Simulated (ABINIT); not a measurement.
**Positron calculation of Pd (part 1 of 2)**

Pd (Fm-3m, 1 atom in the cell), computed with Kohn-Sham DFT of a periodic cell, PBEsol, JTH PAW PBE v2.0, no spin polarisation (ABINIT 10.8.3).

The structure derives from an entry of the Crystallography Open Database.

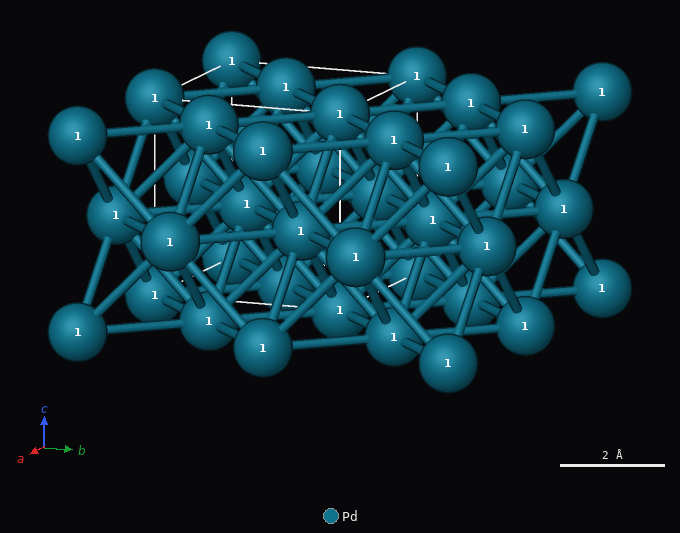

Fig. 1: The input geometry (ball-and-stick view of the cell 4 times as large as that of the calculation, set on its symmetry axes, repeated 2 × 2 × 1, seen slightly off an axis; atoms are numbered from 1 in the order of the input). Near neighbours in the crystal (not all of them lie inside the picture): Pd has 12 Pd at 2.75 Å.

Input:
```
# Datasets
ndtset 2

# Pseudopotentials
pp_dirpath "./"
pseudos "Pd.GGA_PBE-JTH.xml"

# Structure
acell 3*1.0 Angstrom
rprim
     0.0000000000     1.9465000000     1.9465000000
     1.9465000000     0.0000000000     1.9465000000
     1.9465000000     1.9465000000     0.0000000000
ntypat 1
znucl 46
natom 1
typat 1
xred
            0.0            0.0            0.0

# Plane-wave basis
ecut 16.0
pawecutdg 32.0

# Exchange and correlation
ixc -116133

# SCF cycle
nstep 80

# Output
iomode 3
prteig 0
prtebands 0
prtwf 0

# Dataset 1: electrons
kptopt1 1
ngkpt1 8 8 8
nshiftk1 1
shiftk1 0.0 0.0 0.0
nband1 13
occopt1 3
tsmear1 0.00367493
tolvrs1 1.0e-10
prtden1 1

# Dataset 2: positron in the electrons' density
positron2 1
ixcpositron2 3
getden2 1
kptopt2 0
nkpt2 1
kpt2 0.0 0.0 0.0
nband2 1
occopt2 2
occ2 1.0
posocc2 1.0
toldfe2 1.0e-9
optforces2 0
optstress2 0
prtden2 0
```

Command:
```bash
abinit run.abi > log 2>&1
```

Output:
```
.Version 10.8.3 of ABINIT
 DATASET    1 : space group Fm -3 m (#225); Bravais cF (face-center cubic)
================================================================================
 Values of the parameters that define the memory need for DATASET  1.
     intxc =       0    ionmov =       0      iscf =      17    lmnmax =      18
     lnmax =       6     mgfft =      20  mpssoang =       3    mqgrid =    3001
     natom =       1  nloc_mem =       2    nspden =       1   nspinor =       1
    nsppol =       1      nsym =      48    n1xccc =       1    ntypat =       1
    occopt =       3   xclevel =       2
       mpw =         314          nfft =        8000          nkpt =          29
 PAW method is used; the additional fine FFT grid is defined by:
   mgfftf=        30    nfftf =     27000
================================================================================
================================================================================

 DATASET    2 : space group Fm -3 m (#225); Bravais cF (face-center cubic)
================================================================================
 Values of the parameters that define the memory need for DATASET  2.
     intxc =       0    ionmov =       0      iscf =      17    lmnmax =      18
     lnmax =       6     mgfft =      20  mpssoang =       3    mqgrid =    3001
     natom =       1  nloc_mem =       2    nspden =       1   nspinor =       1
    nsppol =       1      nsym =      48    n1xccc =       1    ntypat =       1
    occopt =       2   xclevel =       2
       mpw =         154          nfft =        8000          nkpt =           1
 PAW method is used; the additional fine FFT grid is defined by:
   mgfftf=        30    nfftf =     27000
================================================================================
================================================================================

--------------------------------------------------------------------------------
------------- Echo of variables that govern the present computation ------------
--------------------------------------------------------------------------------
 -outvars: echo values of preprocessed input variables --------
            acell      1.8897261259E+00  1.8897261259E+00  1.8897261259E+00 Bohr
              amu      1.06420000E+02
             ecut      1.60000000E+01 Hartree
           getden1          0
           getden2          1
              ixc     -116133
      ixcpositron1          1
      ixcpositron2          3
           jdtset        1    2
           kptopt1          1
           kptopt2          0
         kptrlatt        8    0    0      0    8    0      0    0    8
          kptrlen1     4.16158012E+01
          kptrlen2     3.00000000E+01
            natom           1
            nband1         13
            nband2          1
           ndtset           2
            ngfft          20      20      20
          ngfftdg          30      30      30
             nkpt1         29
             nkpt2          1
            nstep          80
             nsym          48
           ntypat           1
           occopt1          3
           occopt2          2
        optforces1          2
        optforces2          0
        optstress1          1
        optstress2          0
        pawecutdg      3.20000000E+01 Hartree
         positron1          0
         positron2          1
           prtden1          1
           prtden2          0
        prtebands           0
           prteig           0
            prtwf           0
            rprim      0.0000000000E+00  1.9465000000E+00  1.9465000000E+00
                       1.9465000000E+00  0.0000000000E+00  1.9465000000E+00
                       1.9465000000E+00  1.9465000000E+00  0.0000000000E+00
           shiftk1     0.00000000E+00  0.00000000E+00  0.00000000E+00
           shiftk2     5.00000000E-01  5.00000000E-01  5.00000000E-01
          spgroup         225
           toldfe1     0.00000000E+00 Hartree
           toldfe2     1.00000000E-09 Hartree
           tolvrs1     1.00000000E-10
           tolvrs2     0.00000000E+00
           tsmear1     3.67493000E-03 Hartree
           tsmear2     1.00000000E-02 Hartree
            typat      1
           useylm           1
            znucl       46.00000

================================================================================

 chkinp: Checking input parameters for consistency, jdtset=   1.

 chkinp: Checking input parameters for consistency, jdtset=   2.

================================================================================
== DATASET  1 ==================================================================

--- !DatasetInfo
iteration_state: {dtset: 1, }
dimensions: {natom: 1, nkpt: 29, mband: 13, nsppol: 1, nspinor: 1, nspden: 1, mpw: 314, }
cutoff_energies: {ecut:  16.0, pawecutdg:  32.0, }
electrons: {nelect:   1.80000000E+01, charge:   0.00000000E+00, occopt:   3.00000000E+00, tsmear:   3.67493000E-03, }
meta: {optdriver: 0, ionmov: 0, optcell: 0, iscf: 17, paral_kgb: 0, }
...

 Real(R)+Recip(G) space primitive vectors, cartesian coordinates (Bohr,Bohr^-1):
 R(1)=  0.0000000  3.6783519  3.6783519  G(1)= -0.1359304  0.1359304  0.1359304
 R(2)=  3.6783519  0.0000000  3.6783519  G(2)=  0.1359304 -0.1359304  0.1359304
 R(3)=  3.6783519  3.6783519  0.0000000  G(3)=  0.1359304  0.1359304 -0.1359304
 Unit cell volume ucvol=  9.9538209E+01 bohr^3
 Angles (23,13,12)=  6.00000000E+01  6.00000000E+01  6.00000000E+01 degrees

 Coarse grid specifications (used for wave-functions):

 getcut: wavevector=  0.0000  0.0000  0.0000  ngfft=  20  20  20
         ecut(hartree)=     16.000   => boxcut(ratio)=   2.13519

 Fine grid specifications (used for densities):

 getcut: wavevector=  0.0000  0.0000  0.0000  ngfft=  30  30  30
         ecut(hartree)=     32.000   => boxcut(ratio)=   2.26723

 getcut : COMMENT -
  Note that boxcut > 2.2 ; recall that boxcut=Gcut(box)/Gcut(sphere) = 2
  is sufficient for exact treatment of convolution.
  Such a large boxcut is a waste : you could raise ecut
  e.g. ecut=   41.122523 Hartrees makes boxcut=2

--- Pseudopotential description ------------------------------------------------
- pspini: atom type   1  psp file is ./Pd.GGA_PBE-JTH.xml
 Pseudopotential format is: paw10
 basis_size (lnmax)=  6 (lmn_size= 18), orbitals=   0   0   1   1   2   2
 Spheres core radius: rc_sph= 2.51164926
 Shapefunction is SIN type: shapef(r)=[sin(pi*r/rshp)/(pi*r/rshp)]**2
 Radius for shape functions =  2.51164926
 Compensation charge density is not taken into account in XC energy/potential

   8.19652814E+02                                ecore*ucvol(ha*bohr**3)
--------------------------------------------------------------------------------

================================================================================

--- !BeginCycle
iteration_state: {dtset: 1, }
solver: {iscf: 17, nstep: 80, nline: 4, wfoptalg: 10, }
tolerances: {tolvrs: 1.00E-10, }
...

     iter   Etot(hartree)      deltaE(h)  residm     nres2
 ETOT  1  -124.76975331106    -1.248E+02 5.201E+01 8.259E+01
 ETOT  2  -129.00766507610    -4.238E+00 6.463E-02 8.001E+01
 ETOT  3  -128.80112505096     2.065E-01 1.297E-01 1.301E+01
 ETOT  4  -128.79921511403     1.910E-03 2.775E-02 3.427E+00
 ETOT  5  -128.80016835540    -9.532E-04 3.928E-03 3.203E+00
 ETOT  6  -128.79670164596     3.467E-03 2.598E-03 1.742E+00
 ETOT  7  -128.79417622999     2.525E-03 6.928E-04 3.038E-01
 ETOT  8  -128.79443375739    -2.575E-04 4.683E-04 2.573E-01
 ETOT  9  -128.79435342708     8.033E-05 8.645E-05 2.136E-01
 ETOT 10  -128.79425133692     1.021E-04 1.614E-04 1.591E-01
 ETOT 11  -128.79680716895    -2.556E-03 1.521E-03 1.957E+00
 ETOT 12  -128.79484499058     1.962E-03 6.360E-04 6.016E-01
 ETOT 13  -128.79509841500    -2.534E-04 1.014E-04 8.031E-01
 ETOT 14  -128.79392756329     1.171E-03 1.124E-03 2.736E-03
 ETOT 15  -128.79438490871    -4.573E-04 3.621E-04 2.765E-01
 ETOT 16  -128.79409185085     2.931E-04 1.358E-04 6.103E-02
 ETOT 17  -128.79401827095     7.358E-05 4.288E-05 7.807E-03
 ETOT 18  -128.79401824035     3.060E-08 2.247E-04 4.603E-04
 ETOT 19  -128.79401928805    -1.048E-06 2.141E-05 6.158E-04
 ETOT 20  -128.79402851430    -9.226E-06 9.269E-06 9.200E-03
 ETOT 21  -128.79402067244     7.842E-06 7.243E-06 2.862E-03
 ETOT 22  -128.79401908755     1.585E-06 1.998E-05 2.437E-03
 ETOT 23  -128.79401974728    -6.597E-07 9.268E-06 1.204E-04
 ETOT 24  -128.79401900690     7.404E-07 4.597E-05 1.202E-05
 ETOT 25  -128.79401902681    -1.991E-08 1.298E-05 1.587E-06
 ETOT 26  -128.79401903711    -1.030E-08 3.446E-05 3.658E-07
 ETOT 27  -128.79401903830    -1.185E-09 1.254E-05 1.549E-07
 ETOT 28  -128.79401903852    -2.250E-10 2.188E-05 3.692E-09
 ETOT 29  -128.79401903856    -4.172E-11 2.326E-05 1.072E-10
 ETOT 30  -128.79401903857    -3.212E-12 2.679E-05 1.113E-11

 At SCF step   30       nres2   =  1.11E-11 < tolvrs=  1.00E-10 =>converged.

 Cartesian components of stress tensor (hartree/bohr^3)
  sigma(1 1)=  1.37673218E-04  sigma(3 2)=  0.00000000E+00
  sigma(2 2)=  1.37673218E-04  sigma(3 1)=  0.00000000E+00
  sigma(3 3)=  1.37673218E-04  sigma(2 1)=  0.00000000E+00

--- !ResultsGS
iteration_state: {dtset: 1, }
comment   : Summary of ground state results
lattice_vectors:
- [  0.0000000,   3.6783519,   3.6783519, ]
- [  3.6783519,   0.0000000,   3.6783519, ]
- [  3.6783519,   3.6783519,   0.0000000, ]
lattice_lengths: [   5.20198,    5.20198,    5.20198, ]
lattice_angles: [ 60.000,  60.000,  60.000, ] # degrees, (23, 13, 12)
lattice_volume:   9.9538209E+01
convergence: {deltae: -3.212E-12, res2:  1.113E-11, residm:  2.679E-05, diffor: null, }
etotal    :  -1.28794019E+02
entropy   :   0.00000000E+00
fermie    :   4.29570715E-01
cartesian_stress_tensor: # hartree/bohr^3
- [  1.37673218E-04,   0.00000000E+00,   0.00000000E+00, ]
- [  0.00000000E+00,   1.37673218E-04,   0.00000000E+00, ]
- [  0.00000000E+00,   0.00000000E+00,   1.37673218E-04, ]
pressure_GPa:  -4.0505E+00
xred      :
- [  0.0000E+00,   0.0000E+00,   0.0000E+00, Pd]
cartesian_forces: # hartree/bohr
- [ -0.00000000E+00,  -0.00000000E+00,  -0.00000000E+00, ]
force_length_stats: {min:   0.00000000E+00, max:   0.00000000E+00, mean:   0.00000000E+00, }
...

 Integrated electronic density in atomic spheres:
 ------------------------------------------------
 Atom  Sphere_radius  Integrated_density
    1        2.51165         16.91101249

================================================================================

 ----iterations are completed or convergence reached----

 Mean square residual over all n,k,spin=   71.149E-09; max=  26.794E-06
 reduced coordinates (array xred) for    1 atoms
       0.000000000000      0.000000000000      0.000000000000
 rms dE/dt=  0.0000E+00; max dE/dt=  0.0000E+00; dE/dt below (all hartree)
    1       0.000000000000      0.000000000000      0.000000000000

 cartesian coordinates (angstrom) at end:
    1      0.00000000000000     0.00000000000000     0.00000000000000

 cartesian forces (hartree/bohr) at end:
    1     -0.00000000000000    -0.00000000000000    -0.00000000000000
 frms,max,avg= 0.0000000E+00 0.0000000E+00   0.000E+00  0.000E+00  0.000E+00 h/b
```
